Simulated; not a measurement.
**Collinear magnetic orders of NaGdO2**

Aim: find out whether NaGdO2 carries moments, and which collinear order costs least.

Calculated with an electronic-structure code; LDA with U = 6 eV on Gd f; plane-wave spin-polarised DFT, collinear, default PAW files, self-consistent single point.

## 1. The structure

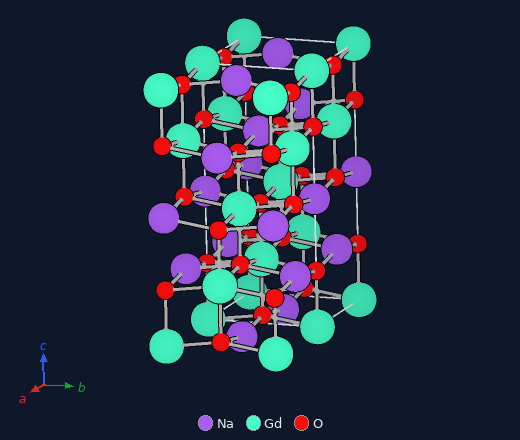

The starting structure, seen slightly off an axis (sodium purple, gadolinium teal, oxygen red). 2×1×1 cells are drawn. This picture shows the conventional cell, with its axes. Some periodic images of atoms are drawn too.

## 2. Run 1 (ferro ++)

The first start has every moment pointing the same way.

input.yaml

```yaml
crystal:
  lattice:
    - [-2.33035, 2.33035, 5.25955]
    - [2.33035, -2.33035, 5.25955]
    - [2.33035, 2.33035, -5.25955]
  atoms:
    - { symbol: Na, position: [0.5, 0.5, 0.0] }
    - { symbol: Na, position: [0.25, 0.75, 0.5] }
    - { symbol: Gd, position: [0.0, 0.0, 0.0], spin: 7.0 }
    - { symbol: Gd, position: [0.75, 0.25, 0.5], spin: 7.0 }
    - { symbol: O, position: [0.219, 0.219, 0.0] }
    - { symbol: O, position: [0.969, 0.469, 0.5] }
    - { symbol: O, position: [0.531, 0.031, 0.5] }
    - { symbol: O, position: [0.781, 0.781, 0.0] }
magnetization:
  spin_polarized: true
kpoints:
  mp_grid: { grid: [8, 8, 8] }
hamiltonian:
  xc: lda
  hubbard:
    sites: [{ species: Gd, l: f, u_eff: 6.0 }]
    projectors: ortho-atomic
scf:
  occupations: { method: fermi_dirac, width: 0.05 }
  lower_state_search: "off"
checkpoint:
  write: ground.run
  compress: false
  write_wavefunctions: false
  write_every: 100000
```

Started as:

```sh
$ dft run input.yaml --threads 8 --pin off --max-ram 15360MiB --backend cpu --events-out ev --progress --plain --runs-dir out
```

Numbers of over 12 decimals in the logs are rounded to 6 here.

The log of the run:

```text
Engine: dft, aarch64-unknown-linux-gnu
Pseudopotentials: kind: paw
Pseudopotential: Na, paw, valence charge 9, recommended cutoff 420 eV (normal), Na.paw
Pseudopotential: Gd, paw, valence charge 18, recommended cutoff 420 eV (normal), Gd.paw
Pseudopotential: O, paw, valence charge 6, recommended cutoff 420 eV (normal), O.paw
Functional definition: SPW92
  exchange = slater_x
  correlation = pw_c
Crystal: 8 atoms, lattice volume = 114.249 Å³
Basis set: ecut = 420 eV, 2209 PW (Γ)
Bands: 56, of which v1, the nominal top of the filled ones, is band 39 counted from 1 (38 counted from 0)
Symmetry: 16 space group operations
Space group: I41/amd (ITA 141), of the structure as read, at distance tolerance 4.9e-5 Å
Magnetic group: BNS 141.551 (UNI 1211), of the structure as read, at distance tolerance 4.9e-5 Å
k-points: 59 of 512
Non-local potential: Na, projectors of the file, l = 0: 3, l = 1: 2, l = 2: 1
Non-local potential: Gd, projectors of the file, l = 0: 3, l = 1: 2, l = 2: 2, l = 3: 3
Non-local potential: O, projectors of the file, l = 0: 2, l = 1: 2, l = 2: 1
PAW form: soft (Blöchl's): semilocal exchange-correlation on the pseudo side does not see the compensation charge
PAW frozen core: Na, regenerated for the run's functional, and the local potential with it (the file was generated under x = pbe(κ = 0.804, μ = 0.219515), c = pbe(β = 0.066725))
PAW frozen core: Gd, regenerated for the run's functional, and the local potential with it (the file was generated under x = pbe(κ = 0.804, μ = 0.219515), c = pbe(β = 0.066725))
PAW frozen core: O, regenerated for the run's functional, and the local potential with it (the file was generated under x = pbe(κ = 0.804, μ = 0.219515), c = pbe(β = 0.066725))
PAW one-centre angular grid: Na, 110 points (default); XC on 64 Gauss nodes
PAW one-centre angular grid: Gd, 590 points (default); XC on 64 Gauss nodes
PAW one-centre angular grid: O, 110 points (default); XC on 64 Gauss nodes
Initial density: superposition of atomic densities (chi_scale 0.1, normalization cell, long waves kept (reshape's long-wave potential 0.00 eV rms))
Starting moments: Σ|m| = 14 μB on 2 of 8 sites
Initial wavefunctions: pseudopotential atomic-orbital guess
Functional: x = slater, c = lda
SCF iter   1: F=—  HF=-23414.913422 eV  |F-HF|=—  |Δ(HF+E_count)|=         —  Δρ=2.08e-1 (↑2.08e-1 ↓2.06e-1)  dr2=7.02e0  dr2_m=4.28e1  M=14.000 μB ∫|m|=14.517 μB  β_m=1.00  ethr=3.10e-3  ⟨swp⟩=5.9  Hψ=26146  notcnv=0  defer=8
preconditioner: auto → Resta (q_TF=auto, 2.560 Å⁻¹)  ε∞=4.4  [insulator: Δε(μ)=2.250 eV  Ē_g=15.685 eV  σ=0.050 eV  W_gap=1.00  n_scr=32 (ndim 8)  ℏωp=29.1 eV  f_vac=0.000  D(μ)=0.00/eV (n_scr^D=0)  ε∞_Penn≈4.4]
spin=Collinear: Resta preconditioning applied to the charge; magnetization (m = ρ↑ − ρ↓) channel mixes plain (no charge-response kernel on spin).
SCF iter   2: F=—  HF=-23407.387996 eV  |F-HF|=—  |Δ(HF+E_count)|=    7.53e0  Δρ=2.69e-2 (↑2.56e-2 ↓2.69e-2)  dr2=1.26e0  dr2_m=3.40e-1  M=14.000 μB ∫|m|=14.321 μB  β_m=1.00  ethr=3.10e-3  ⟨swp⟩=3.0  Hψ=14509  notcnv=0  defer=632
SCF iter   3: F=—  HF=-23413.329782 eV  |F-HF|=—  |Δ(HF+E_count)|=    5.94e0  Δρ=1.23e-2 (↑1.23e-2 ↓9.97e-3)  dr2=5.38e-1  dr2_m=6.45e-3  M=14.000 μB ∫|m|=14.257 μB  β_m=1.00  ethr=1.61e-3  ⟨swp⟩=2.6  Hψ=11954  notcnv=0  defer=632
SCF iter   4: F=—  HF=-23416.646004 eV  |F-HF|=—  |Δ(HF+E_count)|=    3.32e0  Δρ=4.01e-3 (↑4.01e-3 ↓3.18e-3)  dr2=4.23e-2  dr2_m=1.22e-3  M=14.000 μB ∫|m|=14.258 μB  β_m=1.00  ethr=6.90e-4  ⟨swp⟩=3.6  Hψ=15245  notcnv=0  defer=535
SCF iter   5: F=—  HF=-23418.200059 eV  |F-HF|=—  |Δ(HF+E_count)|=    1.55e0  Δρ=2.63e-3 (↑2.63e-3 ↓2.00e-3)  dr2=1.36e-2  dr2_m=7.70e-4  M=14.000 μB ∫|m|=14.255 μB  β_m=0.30  ethr=5.42e-5  ⟨swp⟩=2.8  Hψ=12971  notcnv=0  defer=502
Mixer restart at iter 5: flushing history
spin-set hold released at iteration 5 (site moments contracting): the magnetisation degrees of freedom join the quasi-Newton model from the next iteration; the mixer history was flushed
SCF iter   6: F=—  HF=-23418.944953 eV  |F-HF|=—  |Δ(HF+E_count)|=   7.45e-1  Δρ=2.13e-3 (↑2.13e-3 ↓1.52e-3)  dr2=7.15e-3  dr2_m=1.36e-3  M=14.000 μB ∫|m|=14.250 μB  β_m=0.65  ethr=1.75e-5  ⟨swp⟩=2.5  Hψ=11337  notcnv=0  defer=502
SCF iter   7: F=—  HF=-23419.682072 eV  |F-HF|=—  |Δ(HF+E_count)|=   7.37e-1  Δρ=1.36e-3 (↑1.36e-3 ↓5.30e-4)  dr2=1.18e-3  dr2_m=8.22e-4  M=14.000 μB ∫|m|=14.240 μB  β_m=0.67  ethr=9.16e-6  ⟨swp⟩=3.2  Hψ=13518  notcnv=0  defer=502
SCF iter   8: F=—  HF=-23419.681936 eV  |F-HF|=—  |Δ(HF+E_count)|=   1.35e-4  Δρ=3.91e-4 (↑2.81e-4 ↓3.91e-4)  dr2=2.52e-4  dr2_m=5.72e-5  M=14.000 μB ∫|m|=14.240 μB  β_m=0.67  ethr=1.51e-6  ⟨swp⟩=2.5  Hψ=11905  notcnv=0  defer=491
SCF iter   9: F=—  HF=-23419.681935 eV  |F-HF|=—  |Δ(HF+E_count)|=   1.84e-6  Δρ=2.04e-4 (↑2.04e-4 ↓1.39e-4)  dr2=9.95e-5  dr2_m=1.42e-5  M=14.000 μB ∫|m|=14.241 μB  β_m=0.73  ethr=3.23e-7  ⟨swp⟩=2.0  Hψ=10699  notcnv=0  defer=490
SCF iter  10: F=—  HF=-23419.682056 eV  |F-HF|=—  |Δ(HF+E_count)|=   1.21e-4  Δρ=1.20e-4 (↑1.20e-4 ↓8.58e-5)  dr2=2.69e-5  dr2_m=3.15e-6  M=14.000 μB ∫|m|=14.241 μB  β_m=0.64  ethr=1.28e-7  ⟨swp⟩=2.0  Hψ=9017  notcnv=0  defer=490
SCF iter  11: F=—  HF=-23419.682053 eV  |F-HF|=—  |Δ(HF+E_count)|=   2.77e-6  Δρ=2.38e-5 (↑2.38e-5 ↓2.27e-5)  dr2=4.08e-6  dr2_m=1.89e-8  M=14.000 μB ∫|m|=14.241 μB  β_m=0.82  ethr=3.44e-8  ⟨swp⟩=2.0  Hψ=9471  notcnv=0  defer=490
SCF iter  12: F=—  HF=-23419.682054 eV  |F-HF|=—  |Δ(HF+E_count)|=   7.39e-7  Δρ=5.23e-6 (↑5.23e-6 ↓5.06e-6)  dr2=1.50e-7  dr2_m=6.36e-10  M=14.000 μB ∫|m|=14.241 μB  β_m=0.77  ethr=5.24e-9  ⟨swp⟩=2.1  Hψ=7579  notcnv=0  defer=490
iter 13 met the thresholds in force, and the SCF goes on: an eigenvalue changes by 0.07 meV, over its tolerance of 0.06 meV (output.eigenvalues, Limitations)
SCF iter  13: F=-23419.682054 eV  HF=-23419.682054 eV  |F-HF|=3.04e-9  |Δ(HF+E_count)|=   9.50e-9  Δρ=1.11e-6 (↑9.40e-7 ↓1.11e-6)  dr2=8.47e-9  dr2_m=1.29e-10  M=14.000 μB ∫|m|=14.241 μB  β_m=0.89  ethr=1.28e-10  ⟨swp⟩=2.9  Hψ=11876  notcnv=0
SCF iter  14: F=-23419.682054 eV  HF=-23419.682054 eV  |F-HF|=1.78e-10  |Δ(HF+E_count)|=  3.31e-10  Δρ=4.33e-7 (↑3.21e-7 ↓4.33e-7)  dr2=4.79e-10  dr2_m=3.63e-11  M=14.000 μB ∫|m|=14.241 μB  ethr=1.09e-11  ⟨swp⟩=1.0  Hψ=17584  notcnv=0
SCF 1 converged in 14 iterations: F = -23419.682054 eV  dr2 = 4.79e-10
  greatest PAW one-centre occupation: 0.999 electrons in one spin orbital (limit 2), on the Na atom at site 1 (counted from 0), in its partial waves of l = 0
SCF converged after 14 iterations
an eigenvalue changed by more than its tolerance at an iteration that met the thresholds in force, so the SCF went on 1 time: the last check found none over its tolerance
Magnetization: 14.0000 μB (46.0000 up, 32.0000 down)
Absolute magnetization: 14.2408 μB (∫|ρ↑−ρ↓|, with the PAW one-centre terms)
Spin contamination: 0.0150 ħ² per cell (⟨S²⟩ above its minimum at these occupations)
Per-site moments (μB) at R_I (Å): [(0.00064063, 0.970635), (0.00064063, 0.970635), (6.846785, 0.950269), (6.846785, 0.950269), (-0.027216, 0.950269), (-0.027216, 0.950269), (-0.027216, 0.950269), (-0.027216, 0.950269)]
Free energy (F): -23419.682054 eV
Harris-Foulkes:  -23419.682054 eV  (|F-HF|=1.78e-10)
Internal energy: -23419.682054 eV  (E = F + TS)
E sigma→0 (E₀):  -23419.682054 eV
Fermi energy:    9.958260 eV
--- Per-component energies (eV) ---
  E_band       = -433.078017
  E_kinetic    = 1752.228818
  E_local      = -7543.927585  (includes V_loc(G=0)·N_el)
  E_nonlocal   = 1017.361677
  E_hartree    = 2904.761067
  E_xc         = -835.840280
  E_vxc        = -986.014131  (∫ρ·V_xc dr)
  E_hubbard    = 0.446131  (on-site DFT+U / exact-exchange correction)
  E_vhub       = -41.471726  (the Hubbard potential's part of the band-sum identity)
  E_paw        = -13565.589864  (= ΣΔE_a)
  E_vpaw       = -440.787709  (= ΣTr[D̂ρ^β])
  E_aug_tail   = 0.009925  (compensation charges beyond the density's cutoff)
  E_ewald      = -7152.359474
  E_core_change = 3.227532  (= ΣΔE_core)
  E_smearing   = -0.000000  (= −TS)
  E_closure    = -0.000000  (closes the sum)
  Σ components = -23419.682054   (vs F -23419.682054, Δ=0.00e0)
Occupation matrices written to <dir>
```

Run time: 11 s. Hardware: 8 threads of Arm Neoverse V1, shared host; peak memory 1.1 GiB; 81 s of CPU time.

Site moment by atom:

| atom | site moment (μB) |
| --- | --- |
| Na1 | 0.00 |
| Na2 | 0.00 |
| Gd3 | 6.85 |
| Gd4 | 6.85 |
| O5 | -0.03 |
| O6 | -0.03 |
| O7 | -0.03 |
| O8 | -0.03 |

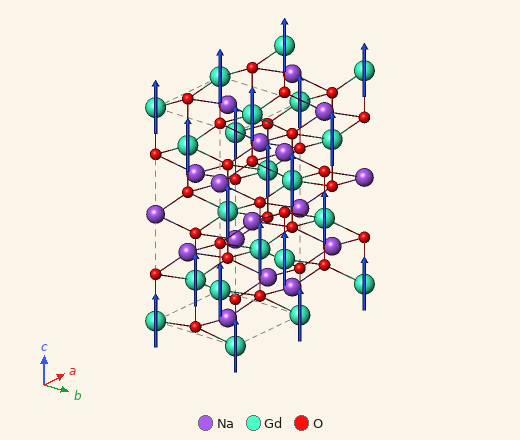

Site moment as arrows, the longest 6.85 μB. Up and down stand for the sign. Arrows give size and sign along the axis of quantisation, drawn up and down the page. 2×1×1 conventional cells are drawn. Some periodic images of atoms are drawn too.

The run ends ferromagnetic, with moments up to 6.85 μB.

## 3. Order 2, typed as antiferro +−

Now an order with opposed moments, at the same cutoff and smearing.

input.yaml: that of step 2 with these lines changed.

```diff
@@ -9,3 +9,3 @@
     - { symbol: Gd, position: [0.0, 0.0, 0.0], spin: 7.0 }
-    - { symbol: Gd, position: [0.75, 0.25, 0.5], spin: 7.0 }
+    - { symbol: Gd, position: [0.75, 0.25, 0.5], spin: -7.0 }
     - { symbol: O, position: [0.219, 0.219, 0.0] }
```

The log of the run:

```text
[...]
Crystal: 8 atoms, lattice volume = 114.249 Å³
Basis set: ecut = 420 eV, 2209 PW (Γ)
Bands: 56, of which v1, the nominal top of the filled ones, is band 39 counted from 1 (38 counted from 0)
Symmetry: 8 space group operations
[...]
k-points: 59 of 512 (time reversal used)
[...]
Starting moments: Σ|m| = 14 μB on 2 of 8 sites
Starting magnetic order: antiferromagnet; an inversion exchanges its spin sublattices: spin-degenerate at every k-point
[...]
SCF iter   1: F=—  HF=-23415.189478 eV  |F-HF|=—  |Δ(HF+E_count)|=         —  Δρ=2.07e-1 (↑2.07e-1 ↓2.07e-1)  dr2=7.12e0  dr2_m=4.27e1  M=0.000 μB ∫|m|=14.346 μB  β_m=1.00  ethr=3.10e-3  ⟨swp⟩=5.7  Hψ=26662  notcnv=0  defer=84
[...]
SCF iter  13: F=-23419.685794 eV  HF=-23419.685794 eV  |F-HF|=2.75e-9  |Δ(HF+E_count)|=   1.15e-8  Δρ=1.06e-6 (↑1.06e-6 ↓1.06e-6)  dr2=8.98e-9  dr2_m=1.18e-10  M=0.000 μB ∫|m|=14.153 μB  ethr=1.28e-10  ⟨swp⟩=2.5  Hψ=11776  notcnv=0
SCF 1 converged in 13 iterations: F = -23419.685794 eV  dr2 = 8.98e-9
[...]
SCF converged after 13 iterations
Magnetization: 0.0000 μB (39.0000 up, 39.0000 down)
Absolute magnetization: 14.1541 μB (∫|ρ↑−ρ↓|, with the PAW one-centre terms)
[...]
Per-site moments (μB) at R_I (Å): [(0.000284204, 0.970635), (-0.000284206, 0.970635), (6.845384, 0.950269), (-6.845384, 0.950269), (0.010704, 0.950269), (-0.010704, 0.950269), (-0.010704, 0.950269), (0.010704, 0.950269)]
Free energy (F): -23419.685794 eV
[...]
Internal energy: -23419.685794 eV  (E = F + TS)
E sigma→0 (E₀):  -23419.685794 eV
Fermi energy:    9.923005 eV
[...]
Occupation matrices written to <dir>
```

Elapsed: 13 s, on 8 threads; peak memory 1 GiB; 1.7 min of CPU time.

Site moment by atom:

| atom | site moment (μB) |
| --- | --- |
| Na1 | 0.00 |
| Na2 | 0.00 |
| Gd3 | 6.85 |
| Gd4 | -6.85 |
| O5 | 0.01 |
| O6 | -0.01 |
| O7 | -0.01 |
| O8 | 0.01 |

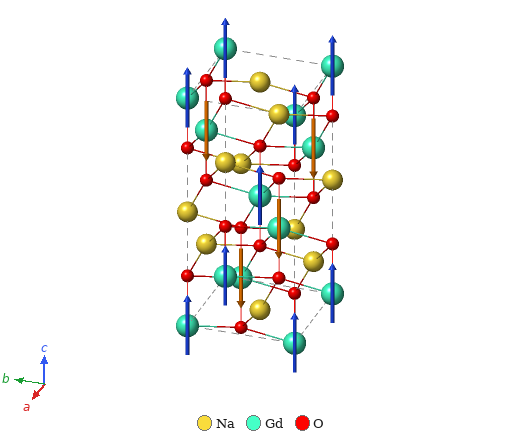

Site moment as arrows, the longest 6.85 μB. Up and down stand for the sign. Arrows give size and sign along the axis of quantisation, drawn up and down the page. The two directions have two colours. Some periodic images of atoms are drawn too.

The run ends antiferromagnetic, with moments up to 6.85 μB, 0.468 meV an atom below the first run in free energy.

## 4. Start 3: antiferro q=(0,1/2,0) +−+−

Wavevectors q are in fractions of the reciprocal vectors of the first cell as typed.

The cell is doubled to 16 atoms to hold this order.

input.yaml, the sections that differ from step 3:

```yaml
crystal:
  lattice:
    - [-2.33035, 2.33035, 5.25955]
    - [4.6607, -4.6607, 10.5191]
    - [2.33035, 2.33035, -5.25955]
  atoms:
    - { symbol: Na, position: [0.5, 0.25, 0.0] }
    - { symbol: Na, position: [0.5, 0.75, 0.0] }
    - { symbol: Na, position: [0.25, 0.375, 0.5] }
    - { symbol: Na, position: [0.25, 0.875, 0.5] }
    - { symbol: Gd, position: [0.0, 0.0, 0.0], spin: 7.0 }
    - { symbol: Gd, position: [0.0, 0.5, 0.0], spin: -7.0 }
    - { symbol: Gd, position: [0.75, 0.125, 0.5], spin: 7.0 }
    - { symbol: Gd, position: [0.75, 0.625, 0.5], spin: -7.0 }
    - { symbol: O, position: [0.219, 0.1095, 0.0] }
    - { symbol: O, position: [0.219, 0.6095, 0.0] }
    - { symbol: O, position: [0.969, 0.2345, 0.5] }
    - { symbol: O, position: [0.969, 0.7345, 0.5] }
    - { symbol: O, position: [0.531, 0.0155, 0.5] }
    - { symbol: O, position: [0.531, 0.5155, 0.5] }
    - { symbol: O, position: [0.781, 0.3905, 0.0] }
    - { symbol: O, position: [0.781, 0.8905, 0.0] }
kpoints:
  mp_grid: { grid: [8, 4, 8] }
# magnetization, hamiltonian, scf, checkpoint: as in step 3
```

The log of the run:

```text
[...]
Crystal: 16 atoms, lattice volume = 228.497 Å³
Basis set: ecut = 420 eV, 4451 PW (Γ)
Bands: 111, of which v1, the nominal top of the filled ones, is band 78 counted from 1 (77 counted from 0)
Symmetry: 4 space group operations
[...]
k-points: 78 of 256
[...]
Starting moments: Σ|m| = 28 μB on 4 of 16 sites
[...]
Free energy (F): -46839.367492 eV
[...]
Internal energy: -46839.367492 eV  (E = F + TS)
E sigma→0 (E₀):  -46839.367492 eV
Fermi energy:    9.956885 eV
[...]
Occupation matrices written to <dir>
[key lines of the parts left out:]
SCF converged after 13 iterations
Magnetization: 0.0000 μB (78.0000 up, 78.0000 down)
```

Wall time 32 s (8 threads); peak memory 3.6 GiB.

Site moment by atom:

| atom | site moment (μB) |
| --- | --- |
| Na1 | 0.00 |
| Na2 | 0.00 |
| Na3 | 0.00 |
| Na4 | 0.00 |
| Gd5 | 6.85 |
| Gd6 | -6.85 |
| Gd7 | 6.85 |
| Gd8 | -6.85 |
| O9 | -0.03 |
| O10 | 0.03 |
| O11 | -0.01 |
| O12 | 0.01 |
| O13 | -0.03 |
| O14 | 0.03 |
| O15 | 0.01 |
| O16 | -0.01 |

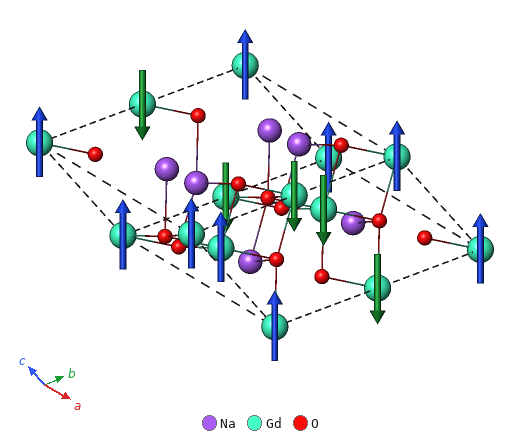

Site moment as arrows, the longest 6.85 μB. Up and down stand for the sign. Arrows give size and sign along the axis of quantisation, drawn up and down the page. The two directions have two colours. Bonds to atoms that aren't drawn are left out. Some periodic images of atoms are drawn too.

The run ends antiferromagnetic, with moments up to 6.85 μB, 0.212 meV an atom below the first run in free energy.

[end of part 1 of 2]

[Logs and program files are shortened in this print: banners, set-up blocks, solver, clock and traceback lines can be left out without a mark of their own.]

[Logs are printed without paths, hosts, clocks, repeated set-up lines and the standing remarks that a program may print on its own settings, such as how far it seeks lower states.]

[Hosts, paths, dates, database ids (printed as entryN), source tags and the programs' standing remarks are cut or masked in the printed files.]

[Where a cell is said to come from a database of computed structures, the database is the Materials Project.]
